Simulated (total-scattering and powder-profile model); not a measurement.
# G(r) of MnBiS₂Br with X-rays and with neutrons

MnBiS₂Br in the monoclinic space group C2/m, with a = 12.768 Å, b = 3.943 Å, c = 9.528 Å and β = 91.5° (computed by DFT). Both functions were computed from this structure, cut at Q = 20 Å⁻¹.

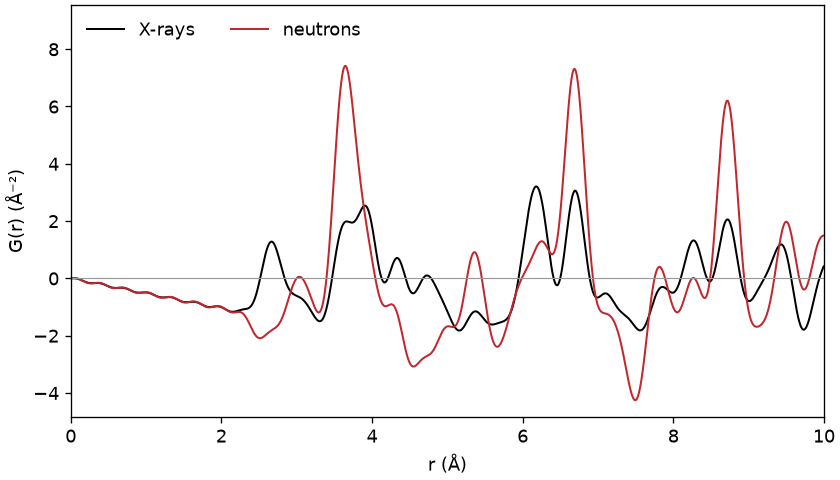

Every pair of atoms contributes at the same distance to both curves, but not with the same weight, since it counts by the product of what both atoms scatter. Mn–Bi pairs, nearest at 3.90 Å, have a weight of 1.69 with X-rays and −2.66 with neutrons (1 would be a pair of average scatterers). With a negative weight such pairs lower the curve where they lie. X-rays weigh atoms by their electrons (Bi 83, Br 35, Mn 25 and S 16), neutrons by nuclear scattering lengths (Bi 8.5 fm, Br 6.8 fm, Mn −3.7 fm and S 2.8 fm). Whether MnBiS₂Br takes this structure at room conditions isn't tested here.
